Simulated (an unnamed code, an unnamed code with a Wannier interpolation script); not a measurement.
**Ge3N4 (Fd-3m): quasiparticle bands by Wannier interpolation**

G0W0 gives levels on a mesh alone; what do the bands of Ge3N4 (Fd-3m) look like between the points?

Main program and level: unnamed code; LDA, Wannier functions and G0W0, plane waves, PAW.

### 1. The structure

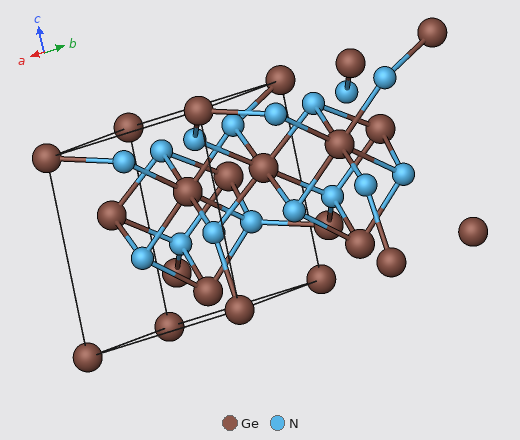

The starting structure, seen slightly off an axis (germanium brown, nitrogen blue). 1×2×1 cells are drawn. Bonds to atoms that aren't drawn are left out. Some periodic images of atoms are drawn too.

As a file:

```
Ge N
1.0
     0.00000    4.15455    4.15455
     4.15455    0.00000    4.15455
     4.15455    4.15455    0.00000
Ge N
6 8
Direct
  0.62500 0.62500 0.62500
  0.12500 0.62500 0.62500
  0.62500 0.62500 0.12500
  0.62500 0.12500 0.62500
  0.00000 0.00000 0.00000
  0.25000 0.25000 0.25000
  0.38320 0.38320 0.38320
  0.39960 0.86680 0.86680
  0.38320 0.38320 0.85040
  0.86680 0.39960 0.86680
  0.85040 0.38320 0.38320
  0.86680 0.86680 0.86680
  0.38320 0.85040 0.38320
  0.86680 0.86680 0.39960
```

The cell and positions come from the Crystallography Open Database and are kept as given unless a step says otherwise. This is not the form that Ge3N4 usually takes at ambient conditions. The default PAW set here is soft_2. Its files were made with PBE.

### 2. LDA bands

The cheap functional maps the bands first; the places of the edges decide which points the dearer methods must see.

This step: DFT, LDA, plane waves, PAW.

Contents of input.yaml:

```yaml
crystal:
  lattice:
    - [0.0, 4.15455, 4.15455]
    - [4.15455, 0.0, 4.15455]
    - [4.15455, 4.15455, 0.0]
  atoms:
    - { symbol: Ge, position: [0.625, 0.625, 0.625] }
    - { symbol: Ge, position: [0.125, 0.625, 0.625] }
    - { symbol: Ge, position: [0.625, 0.625, 0.125] }
    - { symbol: Ge, position: [0.625, 0.125, 0.625] }
    - { symbol: Ge, position: [0.0, 0.0, 0.0] }
    - { symbol: Ge, position: [0.25, 0.25, 0.25] }
    - { symbol: "N", position: [0.3832, 0.3832, 0.3832] }
    - { symbol: "N", position: [0.3996, 0.8668, 0.8668] }
    - { symbol: "N", position: [0.3832, 0.3832, 0.8504] }
    - { symbol: "N", position: [0.8668, 0.3996, 0.8668] }
    - { symbol: "N", position: [0.8504, 0.3832, 0.3832] }
    - { symbol: "N", position: [0.8668, 0.8668, 0.8668] }
    - { symbol: "N", position: [0.3832, 0.8504, 0.3832] }
    - { symbol: "N", position: [0.8668, 0.8668, 0.3996] }
kpoints:
  mp_grid: { grid: [4, 4, 4] }
  band_path:
    path:
      - [[0.0, 0.0, 0.0], [0.5, 0.0, 0.5], [0.625, 0.25, 0.625]]
      - [[0.375, 0.375, 0.75], [0.0, 0.0, 0.0], [0.5, 0.5, 0.5], [0.5, 0.25, 0.75], [0.5, 0.0, 0.5]]
    npoints: 10
hamiltonian:
  xc: lda
scf:
  occupations: { method: fermi_dirac, width: 0.02 }
  n_extra_bands: 76
output:
  eigenvalues: true
  fatbands: true
  write_density: true
  write_potential: true
  elf: true
  volumetric_format: npy
```

Run with:

```
dft run input.yaml --threads 3 --pin off --max-ram 92160MiB --backend cuda --events-out ev --progress --plain --runs-dir out --devices 1 --max-vram 13GiB  # rebuilt from the run's record
```

Numbers of over 12 decimals in the logs are rounded to 6 here.

Log:

```text
scf.n_extra_bands = 76 over 62 filled bands (N_el = 124.0): the run solves 138 bands
GPUs: using 1 of 1 available (devices: 1).
Engine: dft, x86_64-unknown-linux-gnu
Pseudopotentials: kind: paw
Pseudopotential: Ge, paw, valence charge 14, recommended cutoff 420 eV (normal), Ge.paw
Pseudopotential: N, paw, valence charge 5, recommended cutoff 420 eV (normal), N.paw
Functional definition: SPW92
  exchange = slater_x
  correlation = pw_c
device memory: the entry about to start is reckoned to put 5.9 GiB on a device that reports 41.1 GiB free (of which the cap on the GPU budget leaves the run 13.0 GiB)
GPU FFT provider: cuFFT
GPU libraries: cuBLAS 13.8.2, cuFFT 12.4.0, cuSOLVER 12.3.4
Crystal: 14 atoms, lattice volume = 143.417 Å³
Basis set: ecut = 420 eV, 2741 PW (Γ)
Bands: 138, of which v1, the nominal top of the filled ones, is band 62 counted from 1 (61 counted from 0)
Symmetry: 48 space group operations
Space group: Fd-3m (ITA 227), of the structure as read, at distance tolerance 5.2e-5 Å
k-points: 8 of 64
Non-local potential: Ge, projectors of the file, l = 0: 2, l = 1: 2, l = 2: 3, l = 3: 1
Non-local potential: N, projectors of the file, l = 0: 2, l = 1: 2, l = 2: 1
PAW form: soft (Blöchl's): semilocal exchange-correlation on the pseudo side does not see the compensation charge
PAW frozen core: Ge, regenerated for the run's functional, and the local potential with it (the file was generated under x = pbe(κ = 0.804, μ = 0.219515), c = pbe(β = 0.066725))
PAW frozen core: N, regenerated for the run's functional, and the local potential with it (the file was generated under x = pbe(κ = 0.804, μ = 0.219515), c = pbe(β = 0.066725))
PAW one-centre angular grid: Ge, 590 points (default); XC on 64 Gauss nodes
PAW one-centre angular grid: N, 110 points (default); XC on 64 Gauss nodes
Initial density: superposition of atomic densities (neutral atoms: chi_scale 0, normalization atom), corrected by the library's trained network
Initial wavefunctions: pseudopotential atomic-orbital guess
GPU buffer pool allocated for 64000 grid points (all kernels)
GPU transforms: local potential and band sums: pruned to the plane-wave sphere, on 40×40×40
Functional: x = slater, c = lda
SCF iter   1: F=—  HF=-28286.816325 eV  |F-HF|=—  |Δ(HF+E_count)|=         —  Δρ=1.25e-2  dr2=2.23e-1  ethr=1.77e-3  ⟨swp⟩=6.0  Hψ=5221  notcnv=0  defer=216
preconditioner: auto → Resta (q_TF=auto, 2.663 Å⁻¹)  ε∞=2.1  [insulator: Δε(μ)=1.822 eV  Ē_g=32.946 eV  σ=0.020 eV  W_gap=1.00  n_scr=58 (ndim 8)  ℏωp=34.5 eV  f_vac=0.000  D(μ)=0.00/eV (n_scr^D=0)  ε∞_Penn≈2.1]
SCF iter   2: F=—  HF=-28286.761138 eV  |F-HF|=—  |Δ(HF+E_count)|=   5.52e-2  Δρ=6.09e-3  dr2=5.44e-2  ethr=1.80e-4  ⟨swp⟩=2.0  Hψ=1312  notcnv=0  defer=481
SCF iter   3: F=—  HF=-28286.745048 eV  |F-HF|=—  |Δ(HF+E_count)|=   1.61e-2  Δρ=5.82e-4  dr2=2.92e-4  ethr=4.39e-5  ⟨swp⟩=2.0  Hψ=836  notcnv=0  defer=555
SCF iter   4: F=—  HF=-28286.745061 eV  |F-HF|=—  |Δ(HF+E_count)|=   1.38e-5  Δρ=1.04e-4  dr2=1.03e-5  ethr=2.36e-7  ⟨swp⟩=2.0  Hψ=1016  notcnv=0  defer=555
SCF iter   5: F=—  HF=-28286.744914 eV  |F-HF|=—  |Δ(HF+E_count)|=   1.47e-4  Δρ=3.31e-5  dr2=8.05e-7  ethr=8.32e-9  ⟨swp⟩=2.0  Hψ=1041  notcnv=0  defer=555
SCF iter   6: F=-28286.744913 eV  HF=-28286.744913 eV  |F-HF|=1.77e-8  |Δ(HF+E_count)|=   5.53e-7  Δρ=9.10e-6  dr2=6.96e-8  ethr=8.06e-11  ⟨swp⟩=9.8  Hψ=5634  notcnv=0
SCF 1 converged in 6 iterations: F = -28286.744913 eV  dr2 = 6.96e-8
[...]
device memory: the entry about to start is reckoned to put 4.5 GiB on a device that reports 41.1 GiB free (of which the cap on the GPU budget leaves the run 13.0 GiB)
NSCF: frozen V_eff on 62 k-points
SCF converged after 6 iterations
Free energy (F): -28286.744913 eV
Harris-Foulkes:  -28286.744913 eV  (|F-HF|=1.77e-8)
Internal energy: -28286.744913 eV  (E = F + TS)
E sigma→0 (E₀):  -28286.744913 eV
Fermi energy:    12.206565 eV
--- Per-component energies (eV) ---
  E_band       = -465.644330
  E_kinetic    = 1720.424291
  E_local      = -14082.651343  (includes V_loc(G=0)·N_el)
  E_nonlocal   = 2935.198251
  E_hartree    = 6036.071946
  E_xc         = -924.696022
  E_vxc        = -997.627737  (∫ρ·V_xc dr)
  E_paw        = -12622.479119  (= ΣΔE_a)
  E_vpaw       = -2113.146095  (= ΣTr[D̂ρ^β])
  E_aug_tail   = 0.003205  (compensation charges beyond the density's cutoff)
  E_ewald      = -11360.706431
  E_core_change = 12.090310  (= ΣΔE_core)
  E_smearing   = -0.000000  (= −TS)
  E_closure    = 0.000000  (closes the sum)
  Σ components = -28286.744913   (vs F -28286.744913, Δ=0.00e0)
--- Band table (eV; the first three rows and the last of 8) ---
  k-point 0: bands = [... 58 lower, 10.9330, 11.2279, 11.2279, 11.2279, 13.1270, 13.2065, 13.2065, 13.2065, ... 72 higher]
  k-point 1: bands = [... 58 lower, 10.6505, 10.9688, 11.1365, 11.1365, 13.7606, 14.1756, 14.1756, 14.5557, ... 72 higher]
  k-point 2: bands = [... 58 lower, 10.5429, 10.6736, 11.1369, 11.1369, 14.6675, 14.7603, 15.7869, 15.7869, ... 72 higher]
  k-point 7: bands = [... 58 lower, 10.0650, 10.0650, 10.8178, 10.8178, 16.1736, 16.1736, 16.7008, 16.7008, ... 72 higher]
```

It took 5 s on 1 × NVIDIA H100 80GB HBM3 (shared by 6 runs) with 3 threads of AMD EPYC 7R13 (Zen 3), shared host; peak memory 1 GiB; 10 s of CPU time.

In the SCF lines HF is the Harris–Foulkes energy and dr2 the Hartree energy of the density residual, in eV; the loop may stop once dr2 is under the threshold and the program's other checks hold. Hψ counts applications of the Hamiltonian.

This step gave:

```yaml
filled_bands: 62
gap: 1.891 eV
valence_top_at: k = (0.300, 0.300, 0.600)
conduction_bottom_at: Γ
least_direct_gap: 1.899 eV
```

The gap is indirect, with the least direct gap 0.008 eV higher.

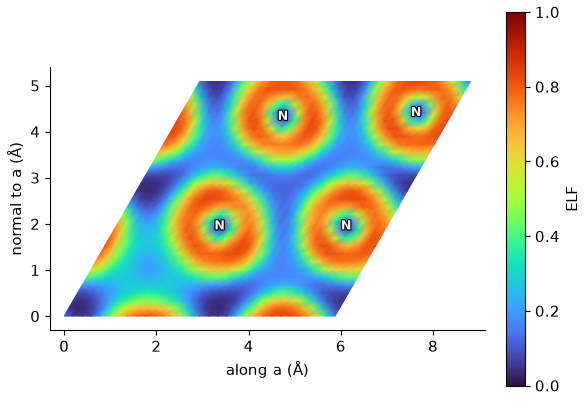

ELF in the ac plane at fractional y = 0.383, with atoms of N within 0.2 Å of it. It is the smooth field of the valence electrons, not physical close to the nuclei.

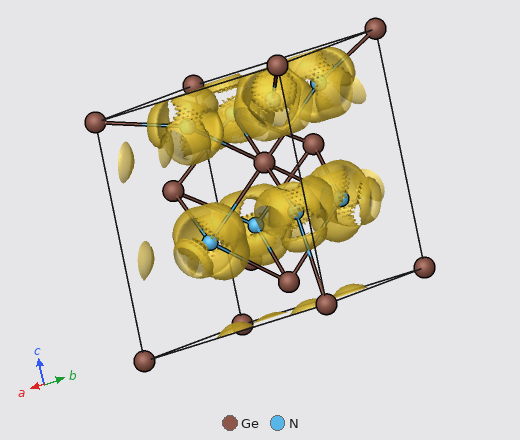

Surface of ELF = 0.79. Bonds to atoms that aren't drawn are left out.

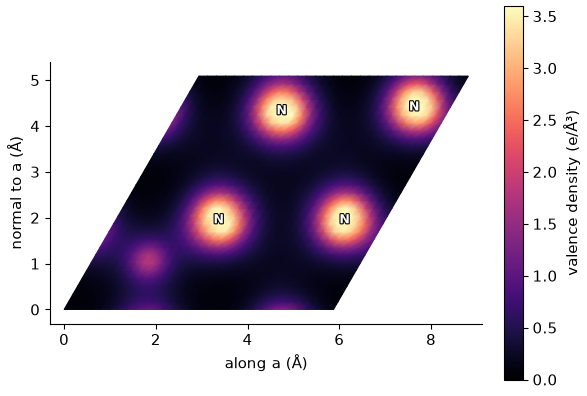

Valence density in the ac plane at fractional y = 0.383, with atoms of N within 0.2 Å of it. It is the smooth field of the valence electrons, not physical close to the nuclei.

### 3. Wannier functions (Ge:4s Ge:4p N:2p) on 8×8×8

Localised functions give a small Hamiltonian that interpolates between mesh points at no cost.

This step: maximally localised Wannier functions, LDA, plane waves, PAW.

input.yaml, the sections that differ from step 2:

```yaml
kpoints:
  mp_grid: { grid: [4, 4, 4] }
scf:
  occupations: { method: fixed }
  n_extra_bands: 76
output:
  wannier:
    kmesh: [8, 8, 8]
    projections:
      - { species: Ge, l: s, shell: 4 }
      - { species: Ge, l: p, shell: 4 }
      - { species: "N", l: p, shell: 2 }
    minimise: true
    write_hr: true
    seedname: w
    conv_tol: 1.0e-07
    max_iter: 4000
    disentanglement:
      window: [0.53, 25.35]
      frozen_window: [0.53, 16.13]
      conv_tol: 1.0e-08
# crystal, hamiltonian: as in step 2
```

Log:

```text
[...]
GPUs: using 1 of 1 available (devices: 1).
[...]
GPU FFT provider: cuFFT
GPU libraries: cuBLAS 13.8.2, cuFFT 12.4.0, cuSOLVER 12.3.4
Crystal: 14 atoms, lattice volume = 143.417 Å³
Basis set: ecut = 420 eV, 2741 PW (Γ)
Bands: 138, of which v1, the nominal top of the filled ones, is band 62 counted from 1 (61 counted from 0)
Symmetry: 48 space group operations
[...]
k-points: 8 of 64
[...]
GPU buffer pool allocated for 64000 grid points (all kernels)
[...]
SCF iter   1: F=—  HF=-28286.816376 eV  |F-HF|=—  |Δ(HF+E_count)|=         —  Δρ=1.25e-2  dr2=2.22e-1  ethr=1.77e-3  ⟨swp⟩=4.6  Hψ=3745  notcnv=0  defer=576
[...]
SCF iter   7: F=-28286.744913 eV  HF=-28286.744913 eV  |F-HF|=2.06e-8  |Δ(HF+E_count)|=   3.40e-8  Δρ=2.66e-6  dr2=1.54e-8  ethr=8.06e-11  ⟨swp⟩=2.1  Hψ=1741  notcnv=0
SCF 1 converged in 7 iterations: F = -28286.744913 eV  dr2 = 1.54e-8
[...]
NSCF: frozen V_eff on 8 k-points
the band table was solved once the SCF had ended and its energy, with any forces and stress, was formed, with the checks that follow a solve (3676 applications of the Hamiltonian). They found nothing against the state; the energy, forces and stress were not computed again (output.eigenvalues in the input reference)
[...]
the Wannier pass solved 32 of the 512 points of its mesh, and has the states at the others by symmetry: states obtained by the crystal's operations at points that were solved too leave a residual of 3.56e-13 eV (read by the count's bands and the next), within 5.56e-6 eV
SCF converged after 7 iterations
Free energy (F): -28286.744913 eV
[...]
Internal energy: -28286.744913 eV  (E = F + TS)
E sigma→0 (E₀):  -28286.744913 eV
Fermi energy:    11.232043 eV
[...]
--- Band table (eV; the first three rows and the last of 8) ---
  k-point 0: bands = [... 58 lower, 10.9330, 11.2279, 11.2279, 11.2279, 13.1269, 13.2065, 13.2065, 13.2065, ... 72 higher]
  k-point 1: bands = [... 58 lower, 10.6504, 10.9688, 11.1365, 11.1365, 13.7606, 14.1756, 14.1756, 14.5557, ... 72 higher]
  k-point 2: bands = [... 58 lower, 10.5429, 10.6735, 11.1369, 11.1369, 14.6674, 14.7602, 15.7869, 15.7869, ... 72 higher]
  k-point 7: bands = [... 58 lower, 10.0650, 10.0650, 10.8178, 10.8178, 16.1736, 16.1736, 16.7008, 16.7008, ... 72 higher]
Wannier search: line search 1 of at most 4000: gauge-dependent spread (as the search counts it) 17.1048337 Å², largest recent change 2.5e0 Å² and fall left 5.9e-3 Å² against conv_tol 1.0e-7 Å², 0 stops escaped
```

Elapsed: 60 s, on 1 × NVIDIA H100 80GB HBM3 (shared by 6 runs) with 3 threads; peak memory 2.7 GiB.

Numbers from this step:

```
gauge-invariant spread     : 66.06 Å²
diagonal spread            : 0.01046 Å²
off-diagonal spread        : 8.045 Å²
total spread               : 74.12 Å²
least projectability       : 0.1387
localisation steps         : 80
disentanglement steps      : 249
r.m.s. interpolation error : 2.17e-4 eV
r.m.s. error near the gap  : 2.98e-4 eV
```

Near the gap the model misses directly solved bands by 0.3 meV r.m.s. and by 2 meV at most in the window tested. This tests the starting bands, not the corrections carried with them.

Wannier functions, by row, the first 40 of 48 rows:

```
function  x (Å)  y (Å)  z (Å)  spread (Å²)  nearest atom  distance (Å)
       1  5.467  4.855  5.465         2.05           Ge1         0.513
       2  4.887  3.422  3.364        2.395           Ge2         0.499
       3  2.824  3.396  5.505        2.077           Ge3         0.511
       4  2.828  5.481  2.828        2.401           Ge4         0.498
       5  -0.46  -0.46   0.46        1.963           Ge5         0.797
       6  2.538  1.617  2.538        1.962           Ge6         0.798
       7  4.887  4.945  4.887        2.395           Ge1         0.499
       8  5.505  5.486  4.914        2.077           Ge1         0.511
       9  4.914  5.484  5.506        2.077           Ge1         0.511
      10  5.506  3.396  2.824        2.077           Ge2         0.511
      11  5.466  2.843  3.454         2.05           Ge2         0.513
      12  4.913  2.804  2.824        2.077           Ge2         0.511
      13  3.364  3.422  4.887        2.395           Ge3         0.499
      14  2.824  2.803  4.914        2.077           Ge3         0.511
      15  3.454  2.843  5.466         2.05           Ge3         0.513
      16  2.815    4.9  3.409        2.065           Ge4         0.512
      17  3.409  5.494  3.409        2.065           Ge4         0.512
      18  3.409    4.9  2.815        2.065           Ge4         0.512
      19   0.46  -0.46  -0.46        1.963           Ge5         0.797
      20  -0.46   0.46  -0.46        1.974           Ge5         0.797
      21   0.46   0.46   0.46        1.963           Ge5         0.797
      22  1.617  2.538  2.538        1.973           Ge6         0.798
      23  1.617  1.617  1.617        1.973           Ge6         0.798
      24  2.538  2.538  1.617        1.973           Ge6         0.798
      25  3.187  3.187  3.141        1.001            N7         0.044
      26  3.141  3.187  3.187        1.001            N7         0.044
      27  3.188  3.141  3.188        0.996            N7         0.043
      28  7.199  5.264  5.218        1.002            N8         0.044
      29  7.246  5.265  5.265        0.997            N8         0.044
      30  7.199  5.218  5.265        0.997            N8         0.044
      31  5.122  5.122  3.141        1.001            N9         0.044
      32  5.168  5.122  3.188        0.996            N9         0.043
      33  5.122  5.168  3.187        1.001            N9         0.044
      34  5.265  7.199  5.217        0.997           N10         0.044
      35  5.217  7.199  5.265        0.997           N10         0.044
      36  5.265  7.246  5.265        0.997           N10         0.044
      37  3.188  5.122  5.168        0.996           N11         0.043
      38  3.141  5.122  5.122        1.001           N11         0.044
      39  3.187  5.168  5.122        1.001           N11         0.044
      40  7.199  7.199  7.246        0.997           N12         0.044
```

Frozen up to 4.89 eV; above it the model need not follow the bands. The electronic bands at the labelled points (eV, zero at the valence-band top):

| point | band 59 | band 60 | band 61 | band 62 | band 63 | band 64 | band 65 | band 66 |
| --- | --- | --- | --- | --- | --- | --- | --- | --- |
| Γ | -0.30 | -0.01 | -0.01 | -0.01 | 1.89 | 1.97 | 1.97 | 1.97 |
| X | -0.97 | -0.97 | -0.16 | -0.16 | 4.60 | 4.60 | 5.32 | 5.32 |
| U | -1.46 | -1.14 | -0.59 | -0.05 | 4.61 | 4.69 | 5.33 | 5.42 |
| jump to K | -1.46 | -1.14 | -0.59 | -0.05 | 4.61 | 4.69 | 5.33 | 5.42 |
| Γ | -0.30 | -0.01 | -0.01 | -0.01 | 1.89 | 1.97 | 1.97 | 1.97 |
| L | -0.69 | -0.56 | -0.10 | -0.10 | 3.43 | 3.52 | 4.55 | 4.55 |
| W | -1.17 | -1.17 | -0.42 | -0.42 | 4.94 | 4.94 | 5.46 | 5.46 |
| X | -0.97 | -0.97 | -0.16 | -0.16 | 4.60 | 4.60 | 5.32 | 5.32 |

The same for Kohn-Sham, solved directly:

| point | band 59 | band 60 | band 61 | band 62 | band 63 | band 64 | band 65 | band 66 |
| --- | --- | --- | --- | --- | --- | --- | --- | --- |
| Γ | -0.30 | -0.01 | -0.01 | -0.01 | 1.89 | 1.97 | 1.97 | 1.97 |
| X | -0.97 | -0.97 | -0.16 | -0.16 | 4.60 | 4.60 | 5.32 | 5.32 |
| U | -1.46 | -1.14 | -0.59 | -0.05 | 4.61 | 4.69 | 5.33 | 5.40 |
| K | -1.46 | -1.14 | -0.59 | -0.05 | 4.61 | 4.69 | 5.33 | 5.40 |
| Γ | -0.30 | -0.01 | -0.01 | -0.01 | 1.89 | 1.97 | 1.97 | 1.97 |
| L | -0.69 | -0.56 | -0.10 | -0.10 | 3.43 | 3.52 | 4.55 | 4.55 |
| W | -1.17 | -1.17 | -0.42 | -0.42 | 4.94 | 4.94 | 5.46 | 5.46 |
| X | -0.97 | -0.97 | -0.16 | -0.16 | 4.60 | 4.60 | 5.32 | 5.32 |

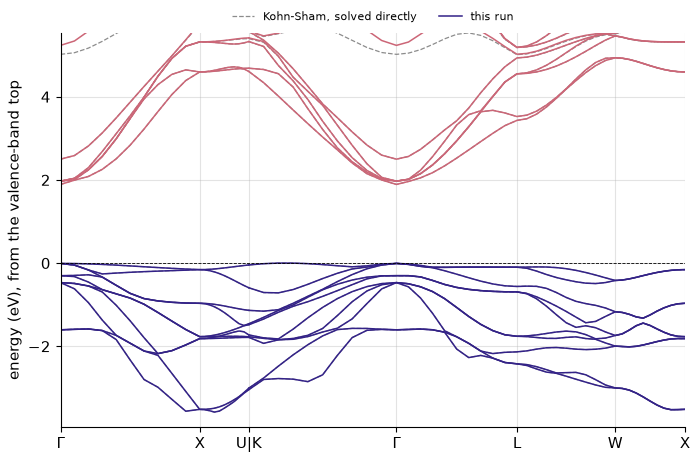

Electronic bands along the path; lines of filled and empty bands in two colours; dashed: Kohn-Sham, solved directly.

(Part 1 of 2 ends here.)

[Paths, hosts, dates, memory and timing lines, banners, echoed tables and standing remarks are left out of the program output.]

[Logs are printed without paths, hosts, clocks, repeated set-up lines and the standing remarks that a program may print on its own settings, such as how far it seeks lower states.]

[Runs of the session that timed out or met a known fault of the program may be left out.]

[Hosts, paths, dates, database ids (printed as entryN), source tags and the programs' standing remarks are cut or masked in the printed files.]
